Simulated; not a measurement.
# Foreign atoms in Al₂O₃: formation energies and levels

Foreign atoms in Al₂O₃ (R3̄c): Cd on an Al site (Cd_Al); Zn on an Al site (Zn_Al); Ag on an Al site (Ag_Al); Co on an Al site (Co_Al); Ni on an Al site (Ni_Al); Ru on an Al site (Ru_Al). All were run with PBEsol. Each line is the lowest formation energy of one defect, its slope the charge, its dots the transition levels. Chemical potentials are those of the pure elements.

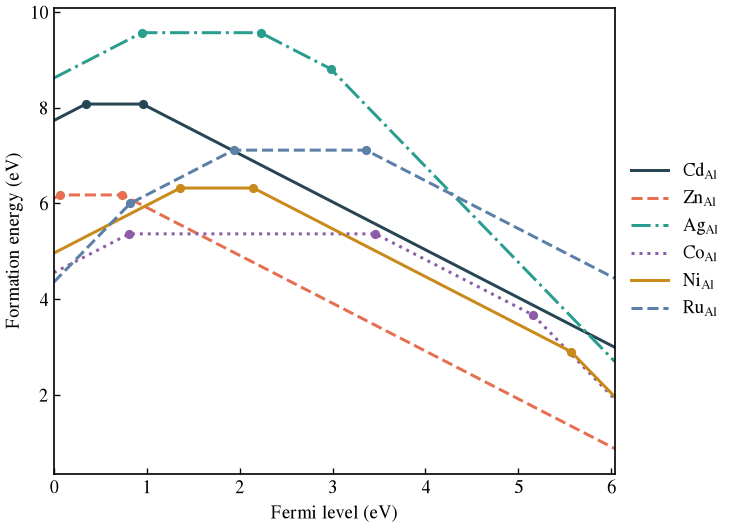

Cd_Al, Ag_Al, Co_Al, Ni_Al and Ru_Al can act either way, depending on the Fermi level.

| defect | charge states | transition levels above the valence edge (eV) |
| --- | --- | --- |
| Cd_Al | +1 to −1 | +1/0 at 0.34 and 0/−1 at 0.95 |
| Zn_Al | +1 to −1 | +1/0 at 0.07 and 0/−1 at 0.74 |
| Ag_Al | +1 to −2 | +1/0 at 0.95, 0/−1 at 2.22 and −1/−2 at 2.98 |
| Co_Al | +1 to −2 | +1/0 at 0.81, 0/−1 at 3.46 and −1/−2 at 5.16 |
| Ni_Al | +1 to −2 | +1/0 at 1.36, 0/−1 at 2.15 and −1/−2 at 5.57 |
| Ru_Al | +2 to −1 | +2/+1 at 0.82, +1/0 at 1.93 and 0/−1 at 3.36 |

Charged states carry finite-size corrections of up to 1.47 eV. Levels within about 0.2 eV of a band edge can't be told from shallow ones in a cell of 80 atoms. The gap of 6.04 eV is that of PBEsol, which is as a rule too small; with a hybrid functional levels can move by an eV or more too. Compounds of the foreign elements can set lower chemical potentials, which raises each defect's energy by an amount of its own and leaves its levels alone; so compare slopes and levels rather than heights.

Values given without a source come from calculations.

Measured cost of this study's runs, whether or not they are used above, on shared hosts:

| run | level | formula | atoms | charge | k-mesh | cutoff | hardware | runs | wall time |
| --- | --- | --- | --- | --- | --- | --- | --- | --- | --- |
| relaxation of atoms | PBEsol | various | 80 | -2 to +1 | 1×1×1 | 420 eV | 4 threads of Arm Neoverse V1 | 8 | 52 s to 3.2 min each |
| relaxation of atoms | PBEsol, spin-polarised | various | 80 | -2 to +1 | 1×1×1 | 420 eV | 4 threads of Arm Neoverse V1 | 20 | 98 s to 9.2 min each |
| relaxation of atoms and bands | PBEsol | Al2O3 | 10 | 0 | 2×2×2 | 420 eV | 4 threads of Arm Neoverse V1 | 4 | 2.6 to 3 s each |
| SCF, from a saved state | PBEsol | various | 80 | -2 to +1 | 2×2×2 | 420 eV | 4 threads of Arm Neoverse V1 | 19 | 30 s to 1.8 min each |
| SCF, from a saved state | PBEsol, spin-polarised | Al31CdO48; Al31NiO48 | 80 | 0 | 2×2×2 | 420 eV | 4 threads of Arm Neoverse V1 | 9 | 2.6 to 5.1 min each |
| SCF and fields at the nuclei, from a saved state | PBEsol, spin-polarised | various | 80 | -2 to +1 | 2×2×2 | 420 eV | 4 threads of Arm Neoverse V1 | 20 | 2.4 to 28 min each |
| SCF and bands | PBEsol | Al2O3 | 10 | 0 | 4×4×4 | 420 eV | 4 threads of Arm Neoverse V1 | 4 | 2.8 to 3.3 s each |
| place-levels (post-processing) | PBEsol | various | 80 | 0 | – | – | 4 threads of Arm Neoverse V1 | 4 | 0.5 to 1.4 s each |
| relaxation of atoms | PBEsol | Al31ZnO48; Al31RuO48 | 80 | -1 to +1 | 1×1×1 | 420 eV | 4 threads of Arm Neoverse V2 | 4 | 38 to 61 s each |
| relaxation of atoms | PBEsol, spin-polarised | Al31ZnO48; Al31RuO48 | 80 | -1 to +2 | 1×1×1 | 420 eV | 4 threads of Arm Neoverse V2 | 11 | 73 s to 6.8 min each |
| relaxation of atoms and bands | PBEsol | Al2O3 | 10 | 0 | 2×2×2 | 420 eV | 4 threads of Arm Neoverse V2 | 2 | 2.2 to 2.3 s each |
| SCF, from a saved state | PBEsol | Al31ZnO48; Al31RuO48 | 80 | -1 to +1 | 2×2×2 | 420 eV | 4 threads of Arm Neoverse V2 | 4 | 29 to 68 s each |
| SCF, from a saved state | PBEsol, spin-polarised | Al31ZnO48; Al31RuO48 | 80 | 0 | 2×2×2 | 420 eV | 4 threads of Arm Neoverse V2 | 11 | 79 s to 2.8 min each |
| SCF and fields at the nuclei, from a saved state | PBEsol, spin-polarised | Al31ZnO48; Al31RuO48 | 80 | -1 to +2 | 2×2×2 | 420 eV | 4 threads of Arm Neoverse V2 | 11 | 74 s to 3.5 min each |
| SCF and bands | PBEsol | Al2O3 | 10 | 0 | 4×4×4 | 420 eV | 4 threads of Arm Neoverse V2 | 2 | 2.5 s each |
| place-levels (post-processing) | PBEsol | Al31ZnO48; Al31RuO48 | 80 | 0 | – | – | 4 threads of Arm Neoverse V2 | 2 | 0.37 to 1.1 s each |

Each time is that of one step. Some steps read the files of earlier runs, which need not all be listed here.
